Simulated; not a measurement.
Cu$_{20}$H$_{2}$O: geometry relaxation (part 1 of 4)

System: Cu$_{20}$H$_{2}$O (slab, 23 atoms in the cell).
Method: DFT PBE+D3(BJ), scalar-relativistic, plane waves, PAW, no spin polarisation.

The structure derives from an entry of the Crystallography Open Database. The input holds or restrains some coordinates. Forces given for the steps count only the free coordinates. Figures and captions count atoms from 1; the log counts them from 0 in places.

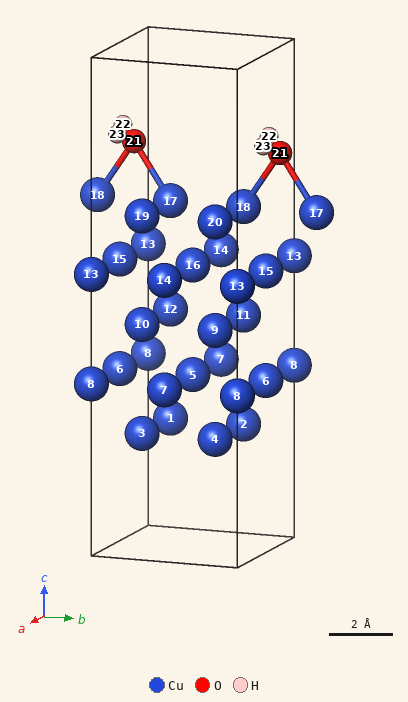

**Figure 1.** The input geometry (ball-and-stick view of the cell of the calculation, with the vacuum cut short, seen slightly off an axis; atoms are numbered from 1 in the order of the input). An atom can appear more than once, as a periodic image.

Input
```yaml
crystal:
  lattice:
    - [5.0393684, 0.0, 0.0]
    - [0.0, 5.0393684, 0.0]
    - [0.0, 0.0, 26.5067431371]
  atoms:
    - { symbol: Cu, position: [0.25, 0.25, 0.3206731192] }
    - { symbol: Cu, position: [0.25, 0.75, 0.3206731192] }
    - { symbol: Cu, position: [0.75, 0.25, 0.3206731192] }
    - { symbol: Cu, position: [0.75, 0.75, 0.3206731192] }
    - { symbol: Cu, position: [0.5, 0.5, 0.3878894413] }
    - { symbol: Cu, position: [0.5, 0.0, 0.3878894413] }
    - { symbol: Cu, position: [0.0, 0.5, 0.3878894413] }
    - { symbol: Cu, position: [0.0, 0.0, 0.3878894413] }
    - { symbol: Cu, position: [0.75, 0.75, 0.4558187767] }
    - { symbol: Cu, position: [0.75, 0.25, 0.4558187767] }
    - { symbol: Cu, position: [0.25, 0.75, 0.4558187767] }
    - { symbol: Cu, position: [0.25, 0.25, 0.4558187767] }
    - { symbol: Cu, position: [0.0, 0.0, 0.5237741211] }
    - { symbol: Cu, position: [0.0, 0.5, 0.5237741211] }
    - { symbol: Cu, position: [0.5, 0.0, 0.5237741211] }
    - { symbol: Cu, position: [0.5, 0.5, 0.5237741211] }
    - { symbol: Cu, position: [0.25, 0.25, 0.5904670207] }
    - { symbol: Cu, position: [0.25, 0.75, 0.5904670207] }
    - { symbol: Cu, position: [0.75, 0.25, 0.5904670207] }
    - { symbol: Cu, position: [0.75, 0.75, 0.5904670207] }
    - { symbol: O, position: [0.25, 0.0, 0.6606378445] }
    - { symbol: H, position: [0.1259928514, -0.1238571339, 0.6749738192] }
    - { symbol: H, position: [0.4182263312, -0.0491758476, 0.6749738192] }
basis:
  ecutwfc: 420
kpoints:
  mp_grid: { grid: [6, 6, 1] }
hamiltonian:
  xc: pbe
  dispersion: d3bj
scf:
  occupations: { method: gaussian, width: 0.1 }
output:
  forces: true
  eigenvalues: true
  write_density: true
  write_potential: true
  elf: true
  volumetric_format: npy
relax:
  adjacent_minimum: "off"
  f_tol: 0.03
  max_steps: 70
  constraints: [{ sites: [0, 1, 2, 3, 4, 5, 6, 7] }]
efield:
  axis: 3
  dipole_correction: true
```

Hardware: 8 threads of Intel Xeon @ 2.90GHz (Ice Lake), 192 GiB of memory available, shared host.

Command:
```bash
dft run input.yaml --threads 8 --pin off --max-ram 22528MiB --backend cpu --events-out ev --progress --plain --runs-dir out
```

Output
```
Engine: dft, x86_64-unknown-linux-gnu
Pseudopotentials: kind: paw
Pseudopotential: Cu, paw, valence charge 19, recommended cutoff 420 eV (normal), Cu.paw
Pseudopotential: O, paw, valence charge 6, recommended cutoff 420 eV (normal), O.paw
Pseudopotential: H, paw, valence charge 1, recommended cutoff 420 eV (normal), H.paw
Functional definition: PBE
  parameter kappa = 0.804
  parameter beta = 0.06672455060314922
  exchange = pbe_x(kappa = kappa, mu = beta*pi^2/3)
  correlation = pbe_c(beta = beta)
Crystal: 23 atoms, lattice volume = 673.145 Å³
Basis set: ecut = 420 eV, 13157 PW (Γ), exchange–correlation on 72×72×360 points (8 copies of the dense FFT grid, shifted against one another)
Bands: 233, of which v1, the nominal top of the filled ones, is band 194 counted from 1 (193 counted from 0)
Symmetry: 1 space group operations
Space group: P1 (ITA 1), of the structure as read, at distance tolerance 8.8e-5 Å
k-points: 20 of 36 (time reversal used)
Non-local potential: Cu, projectors of the file, l = 0: 3, l = 1: 2, l = 2: 3, l = 3: 1
Non-local potential: O, projectors of the file, l = 0: 2, l = 1: 2, l = 2: 1
Non-local potential: H, projectors of the file, l = 0: 2, l = 1: 1
PAW form: soft (Blöchl's): semilocal exchange-correlation on the pseudo side does not see the compensation charge
PAW one-centre angular grid: Cu, 590 points (default); XC on 64 Gauss nodes
PAW one-centre angular grid: O, 110 points (default); XC on 64 Gauss nodes
PAW one-centre angular grid: H, 110 points (default); XC on 64 Gauss nodes
Initial density: superposition of atomic densities (neutral atoms: chi_scale 0, normalization atom), corrected by the library's trained network
Initial wavefunctions: pseudopotential atomic-orbital guess
Functional: x = pbe(κ = 0.804, μ = 0.2195149727645171), c = pbe(β = 0.06672455060314922)
SCF iter   1: F=—  HF=-133107.112481 eV  |F-HF|=—  |Δ(HF+E_count)|=         —  Δρ=4.62e-3  dr2=2.34e0  ethr=1.77e-3  p=0.329 e·Å  D=8.85e-2 V/Å  ΔV_dip=-2.34 eV  dr2_dipole=9.66e-1  V_vac-E_F(+/−)=2.18/4.53 eV  ⟨swp⟩=6.6  Hψ=18462  notcnv=0  defer=359
efield: sawtooth ramp at fractional position 0.9478 (placed from the atoms, in the widest stretch of the axis that holds none; the zero of the levels goes with the place), width 0.1000; the density the first Hamiltonian is built on has a dipole p = 0.329 e·Å; the dipole correction subtracts the counter field D = 8.85e-2 V/Å, which shifts the + side's vacuum level by -2.34 eV against the − side's; the planar-averaged density in the ramp window peaks in size at 4.5e-5 e/Å³
preconditioner: auto → LDOS  [metal: Δε(μ)=0.033 eV  Ē_g=8.086 eV  σ=0.100 eV  W_gap=0.18  n_scr=156 (ndim 8)  ℏωp=21.6 eV  f_vac=0.597  D(μ)=6.03/eV (n_scr^D=22)  β→1.0]
SCF iter   2: F=—  HF=-133107.025564 eV  |F-HF|=—  |Δ(HF+E_count)|=   8.69e-2  Δρ=4.50e-3  dr2=2.33e-1  ethr=6.03e-4  p=0.264 e·Å  D=7.10e-2 V/Å  ΔV_dip=-1.88 eV  dr2_dipole=3.31e-2  V_vac-E_F(+/−)=2.73/4.61 eV  ⟨swp⟩=2.1  Hψ=5481  notcnv=0  defer=643
SCF iter   3: F=—  HF=-133107.018870 eV  |F-HF|=—  |Δ(HF+E_count)|=   6.69e-3  Δρ=3.41e-3  dr2=5.26e-2  ethr=6.01e-5  p=0.261 e·Å  D=7.02e-2 V/Å  ΔV_dip=-1.86 eV  dr2_dipole=3.57e-6  V_vac-E_F(+/−)=2.72/4.58 eV  ⟨swp⟩=2.0  Hψ=6373  notcnv=0  defer=643
SCF iter   4: F=—  HF=-133107.011699 eV  |F-HF|=—  |Δ(HF+E_count)|=   7.17e-3  Δρ=1.19e-3  dr2=7.34e-3  ethr=1.36e-5  p=0.258 e·Å  D=6.94e-2 V/Å  ΔV_dip=-1.84 eV  dr2_dipole=2.17e-4  V_vac-E_F(+/−)=2.74/4.58 eV  ⟨swp⟩=2.0  Hψ=7508  notcnv=0  defer=643
SCF iter   5: F=—  HF=-133107.011097 eV  |F-HF|=—  |Δ(HF+E_count)|=   6.02e-4  Δρ=4.31e-4  dr2=1.36e-3  ethr=1.89e-6  p=0.254 e·Å  D=6.83e-2 V/Å  ΔV_dip=-1.81 eV  dr2_dipole=1.67e-4  V_vac-E_F(+/−)=2.77/4.58 eV  ⟨swp⟩=2.1  Hψ=7446  notcnv=0  defer=588
SCF iter   6: F=—  HF=-133107.011039 eV  |F-HF|=—  |Δ(HF+E_count)|=   5.85e-5  Δρ=2.39e-4  dr2=3.30e-4  ethr=3.50e-7  p=0.251 e·Å  D=6.76e-2 V/Å  ΔV_dip=-1.79 eV  dr2_dipole=9.54e-6  V_vac-E_F(+/−)=2.80/4.59 eV  ⟨swp⟩=2.0  Hψ=6235  notcnv=0  defer=587
SCF iter   7: F=—  HF=-133107.011010 eV  |F-HF|=—  |Δ(HF+E_count)|=   2.89e-5  Δρ=6.56e-5  dr2=3.26e-5  ethr=8.51e-8  p=0.250 e·Å  D=6.71e-2 V/Å  ΔV_dip=-1.78 eV  dr2_dipole=6.42e-6  V_vac-E_F(+/−)=2.81/4.59 eV  ⟨swp⟩=2.5  Hψ=6380  notcnv=0  defer=583
SCF iter   8: F=-133107.011010 eV  HF=-133107.011015 eV  |F-HF|=5.17e-6  |Δ(HF+E_count)|=   4.80e-6  Δρ=5.10e-5  dr2=1.68e-5  ethr=5.80e-9  p=0.249 e·Å  D=6.69e-2 V/Å  ΔV_dip=-1.77 eV  dr2_dipole=5.81e-7  V_vac-E_F(+/−)=2.82/4.59 eV  ⟨swp⟩=24.6  Hψ=56328  notcnv=0
SCF 1 converged in 8 iterations: F = -133107.011010 eV  dr2 = 1.68e-5
  greatest PAW one-centre occupation: 1.000 electrons in one spin orbital (limit 2), on the Cu atom at site 16 (counted from 0), in its partial waves of l = 0
relax step   1: F+E_penalty+E_count = -133107.01100967 eV  Δ(F+E_penalty+E_count) = +0.000e0 eV  max|allowed force component| = 9.527e-1 eV/Å  Δτ_max = 0.0000 Å  (8 SCF iters, dr2 threshold 2.25e-5 eV, accepted)
Initial density: handed on by an earlier stage of this run
Initial wavefunctions: those handed on with the density
iter 1 solved again at ethr=2.01e-5 eV; its pass at ethr=3.10e-3 eV (dr2=7.81e-2 eV) is discarded
SCF iter   1: F=—  HF=-133107.105937 eV  |F-HF|=—  |Δ(HF+E_count)|=         —  Δρ=5.39e-3  dr2=8.00e-2  ethr=2.01e-5  p=0.249 e·Å  D=6.69e-2 V/Å  ΔV_dip=-1.77 eV  dr2_dipole=1.11e-2  V_vac-E_F(+/−)=2.82/4.60 eV  ⟨swp⟩=2.0  Hψ=16959  notcnv=0  defer=569
efield: sawtooth ramp at fractional position 0.9478 (handed on by an earlier solve), width 0.1000; the density the first Hamiltonian is built on has a dipole p = 0.249 e·Å; the dipole correction subtracts the counter field D = 6.69e-2 V/Å, which shifts the + side's vacuum level by -1.77 eV against the − side's; the planar-averaged density in the ramp window peaks in size at 3.3e-5 e/Å³
preconditioner: auto → LDOS  [metal: Δε(μ)=0.024 eV  Ē_g=8.235 eV  σ=0.100 eV  W_gap=0.13  n_scr=156 (ndim 8)  ℏωp=21.6 eV  f_vac=0.595  D(μ)=6.17/eV (n_scr^D=22)  β→1.0]
SCF iter   2: F=—  HF=-133107.108369 eV  |F-HF|=—  |Δ(HF+E_count)|=   2.43e-3  Δρ=1.73e-3  dr2=1.64e-2  ethr=2.01e-5  p=0.232 e·Å  D=6.25e-2 V/Å  ΔV_dip=-1.66 eV  dr2_dipole=3.79e-4  V_vac-E_F(+/−)=2.94/4.59 eV  ⟨swp⟩=3.0  Hψ=6515  notcnv=0  defer=569
SCF iter   3: F=—  HF=-133107.106386 eV  |F-HF|=—  |Δ(HF+E_count)|=   1.98e-3  Δρ=1.76e-3  dr2=1.30e-2  ethr=4.22e-6  p=0.239 e·Å  D=6.42e-2 V/Å  ΔV_dip=-1.70 eV  dr2_dipole=4.00e-5  V_vac-E_F(+/−)=2.88/4.59 eV  ⟨swp⟩=3.0  Hψ=8288  notcnv=0  defer=590
SCF iter   4: F=—  HF=-133107.104096 eV  |F-HF|=—  |Δ(HF+E_count)|=   2.29e-3  Δρ=3.47e-4  dr2=5.97e-4  ethr=3.35e-6  p=0.239 e·Å  D=6.42e-2 V/Å  ΔV_dip=-1.70 eV  dr2_dipole=1.36e-5  V_vac-E_F(+/−)=2.89/4.59 eV  ⟨swp⟩=2.0  Hψ=7898  notcnv=0  defer=599
SCF iter   5: F=—  HF=-133107.104008 eV  |F-HF|=—  |Δ(HF+E_count)|=   8.79e-5  Δρ=9.43e-5  dr2=6.27e-5  ethr=1.54e-7  p=0.239 e·Å  D=6.42e-2 V/Å  ΔV_dip=-1.70 eV  dr2_dipole=1.20e-5  V_vac-E_F(+/−)=2.89/4.59 eV  ⟨swp⟩=3.0  Hψ=6900  notcnv=0  defer=599
SCF iter   6: F=—  HF=-133107.104026 eV  |F-HF|=—  |Δ(HF+E_count)|=   1.81e-5  Δρ=1.03e-4  dr2=4.84e-5  ethr=1.46e-8  p=0.239 e·Å  D=6.43e-2 V/Å  ΔV_dip=-1.70 eV  dr2_dipole=5.63e-7  V_vac-E_F(+/−)=2.88/4.59 eV  ⟨swp⟩=20.8  Hψ=51305  notcnv=0
SCF iter   7: F=-133107.104021 eV  HF=-133107.104023 eV  |F-HF|=2.06e-6  |Δ(HF+E_count)|=   3.26e-6  Δρ=1.90e-5  dr2=4.92e-6  ethr=1.25e-8  p=0.239 e·Å  D=6.43e-2 V/Å  ΔV_dip=-1.71 eV  dr2_dipole=1.42e-6  V_vac-E_F(+/−)=2.88/4.59 eV  ⟨swp⟩=15.6  Hψ=46727  notcnv=0
SCF 2 converged in 7 iterations: F = -133107.104021 eV  dr2 = 4.92e-6
relax step   2: F+E_penalty+E_count = -133107.10402068 eV  Δ(F+E_penalty+E_count) = -9.301e-2 eV  max|allowed force component| = 6.778e-1 eV/Å  Δτ_max = 0.1317 Å  (7 SCF iters, dr2 threshold 5.67e-5 eV, accepted)
[... from here on the SCF iterations and repeated set-up lines of each step are left out, up to the last step ...]
SCF 3 converged in 7 iterations: F = -133107.151620 eV  dr2 = 1.85e-5
relax step   3: F+E_penalty+E_count = -133107.15162009 eV  Δ(F+E_penalty+E_count) = -4.760e-2 eV  max|allowed force component| = 1.146e0 eV/Å  Δτ_max = 0.1950 Å  (7 SCF iters, dr2 threshold 2.87e-5 eV, accepted)
SCF 4 converged in 6 iterations: F = -133107.237383 eV  dr2 = 4.88e-5
relax step   4: F+E_penalty+E_count = -133107.23738277 eV  Δ(F+E_penalty+E_count) = -8.576e-2 eV  max|allowed force component| = 3.177e-1 eV/Å  Δτ_max = 0.2000 Å  (6 SCF iters, dr2 threshold 1.00e-4 eV, accepted)
SCF 5 converged in 9 iterations: F = -133107.286125 eV  dr2 = 1.44e-7
relax step   5: F+E_penalty+E_count = -133107.28612455 eV  Δ(F+E_penalty+E_count) = -4.874e-2 eV  max|allowed force component| = 3.622e-1 eV/Å  Δτ_max = 0.2000 Å  (9 SCF iters, dr2 threshold 7.75e-6 eV, accepted)
SCF 6 converged in 7 iterations: F = -133107.296626 eV  dr2 = 3.75e-6
relax step   6: F+E_penalty+E_count = -133107.29662601 eV  Δ(F+E_penalty+E_count) = -1.050e-2 eV  max|allowed force component| = 1.140e0 eV/Å  Δτ_max = 0.1972 Å  (7 SCF iters, dr2 threshold 1.01e-5 eV, accepted)
SCF 7 converged in 6 iterations: F = -133107.324372 eV  dr2 = 1.72e-5
relax step   7: F+E_penalty+E_count = -133107.32437236 eV  Δ(F+E_penalty+E_count) = -2.775e-2 eV  max|allowed force component| = 2.573e-1 eV/Å  Δτ_max = 0.1264 Å  (6 SCF iters, dr2 threshold 1.00e-4 eV, accepted)
SCF 8 converged in 8 iterations: F = -133107.339592 eV  dr2 = 2.30e-6
relax step   8: F+E_penalty+E_count = -133107.33959243 eV  Δ(F+E_penalty+E_count) = -1.522e-2 eV  max|allowed force component| = 2.188e-1 eV/Å  Δτ_max = 0.2000 Å  (8 SCF iters, dr2 threshold 4.14e-6 eV, accepted)
SCF 9 converged in 9 iterations: F = -133107.343811 eV  dr2 = 5.43e-7
relax step   9: F+E_penalty+E_count = -133107.34381066 eV  Δ(F+E_penalty+E_count) = -4.218e-3 eV  max|allowed force component| = 1.000e-1 eV/Å  Δτ_max = 0.1991 Å  (9 SCF iters, dr2 threshold 2.99e-6 eV, accepted)
SCF 10 converged in 8 iterations: F = -133107.343271 eV  dr2 = 1.13e-6
relax step  10: F+E_penalty+E_count = -133107.34327078 eV  Δ(F+E_penalty+E_count) = +5.399e-4 eV  max|allowed force component| = 9.984e-2 eV/Å  Δτ_max = 0.0479 Å  (8 SCF iters, dr2 threshold 2.09e-6 eV, rejected (line search))
SCF 11 converged in 9 iterations: F = -133107.346198 eV  dr2 = 2.75e-8
relax step  11: F+E_penalty+E_count = -133107.34619844 eV  Δ(F+E_penalty+E_count) = -2.388e-3 eV  max|allowed force component| = 1.479e-2 eV/Å  Δτ_max = 0.0233 Å  (9 SCF iters, accepted)
SCF iter   1: F=—  HF=-133107.347357 eV  |F-HF|=—  |Δ(HF+E_count)|=         —  Δρ=1.66e-3  dr2=6.43e-3  ethr=2.21e-5  p=0.069 e·Å  D=1.86e-2 V/Å  ΔV_dip=-0.49 eV  dr2_dipole=2.32e-4  V_vac-E_F(+/−)=4.04/4.53 eV  ⟨swp⟩=3.0  Hψ=9655  notcnv=0  defer=634
efield: sawtooth ramp at fractional position 0.9478 (handed on by an earlier solve), width 0.1000; the density the first Hamiltonian is built on has a dipole p = 0.069 e·Å; the dipole correction subtracts the counter field D = 1.86e-2 V/Å, which shifts the + side's vacuum level by -0.49 eV against the − side's; the planar-averaged density in the ramp window peaks in size at 3.0e-5 e/Å³
preconditioner: auto → LDOS  [metal: Δε(μ)=0.000 eV  Ē_g=8.466 eV  σ=0.100 eV  W_gap=0.00  n_scr=156 (ndim 8)  ℏωp=21.6 eV  f_vac=0.593  D(μ)=5.92/eV (n_scr^D=14)  β→1.0]
SCF iter   2: F=—  HF=-133107.347063 eV  |F-HF|=—  |Δ(HF+E_count)|=   2.95e-4  Δρ=4.72e-4  dr2=1.25e-3  ethr=1.66e-6  p=0.066 e·Å  D=1.76e-2 V/Å  ΔV_dip=-0.47 eV  dr2_dipole=5.11e-6  V_vac-E_F(+/−)=4.07/4.53 eV  ⟨swp⟩=3.0  Hψ=8156  notcnv=0  defer=634
SCF iter   3: F=—  HF=-133107.346854 eV  |F-HF|=—  |Δ(HF+E_count)|=   2.08e-4  Δρ=5.62e-4  dr2=1.29e-3  ethr=3.21e-7  p=0.067 e·Å  D=1.80e-2 V/Å  ΔV_dip=-0.48 eV  dr2_dipole=1.32e-5  V_vac-E_F(+/−)=4.06/4.53 eV  ⟨swp⟩=3.0  Hψ=7958  notcnv=0  defer=634
SCF iter   4: F=—  HF=-133107.346624 eV  |F-HF|=—  |Δ(HF+E_count)|=   2.30e-4  Δρ=9.19e-5  dr2=3.85e-5  ethr=3.21e-7  p=0.067 e·Å  D=1.81e-2 V/Å  ΔV_dip=-0.48 eV  dr2_dipole=1.06e-8  V_vac-E_F(+/−)=4.05/4.53 eV  ⟨swp⟩=2.0  Hψ=7605  notcnv=0  defer=634
SCF iter   5: F=—  HF=-133107.346824 eV  |F-HF|=—  |Δ(HF+E_count)|=   1.99e-4  Δρ=7.78e-5  dr2=2.50e-5  ethr=9.92e-9  p=0.067 e·Å  D=1.80e-2 V/Å  ΔV_dip=-0.48 eV  dr2_dipole=8.40e-8  V_vac-E_F(+/−)=4.05/4.53 eV  ⟨swp⟩=3.0  Hψ=9511  notcnv=0  defer=634
SCF iter   6: F=—  HF=-133107.346820 eV  |F-HF|=—  |Δ(HF+E_count)|=   3.54e-6  Δρ=1.53e-5  dr2=1.05e-6  ethr=6.43e-9  p=0.067 e·Å  D=1.80e-2 V/Å  ΔV_dip=-0.48 eV  dr2_dipole=4.10e-9  V_vac-E_F(+/−)=4.05/4.53 eV  ⟨swp⟩=2.0  Hψ=6258  notcnv=0  defer=634
SCF iter   7: F=—  HF=-133107.346821 eV  |F-HF|=—  |Δ(HF+E_count)|=   1.00e-6  Δρ=8.64e-6  dr2=3.46e-7  ethr=2.70e-10  p=0.067 e·Å  D=1.81e-2 V/Å  ΔV_dip=-0.48 eV  dr2_dipole=5.45e-9  V_vac-E_F(+/−)=4.05/4.53 eV  ⟨swp⟩=2.2  Hψ=7787  notcnv=0  defer=634
SCF iter   8: F=-133107.346822 eV  HF=-133107.346822 eV  |F-HF|=3.50e-8  |Δ(HF+E_count)|=   1.50e-7  Δρ=3.91e-6  dr2=7.54e-8  ethr=2.58e-11  p=0.067 e·Å  D=1.81e-2 V/Å  ΔV_dip=-0.48 eV  dr2_dipole=3.63e-9  V_vac-E_F(+/−)=4.05/4.53 eV  ⟨swp⟩=15.8  Hψ=40396  notcnv=0
SCF 12 converged in 8 iterations: F = -133107.346822 eV  dr2 = 7.54e-8
relax step  12: F+E_penalty+E_count = -133107.34682152 eV  Δ(F+E_penalty+E_count) = -6.231e-4 eV  max|allowed force component| = 2.649e-2 eV/Å  Δτ_max = 0.0369 Å  (8 SCF iters, accepted)
```

The PBE+D3(BJ) relaxation behind this (23 atoms in its input) took 13 min on 8 threads of Intel Xeon Platinum 8375C (Ice Lake). The machine was shared, so the time is rough. The program was a development build.
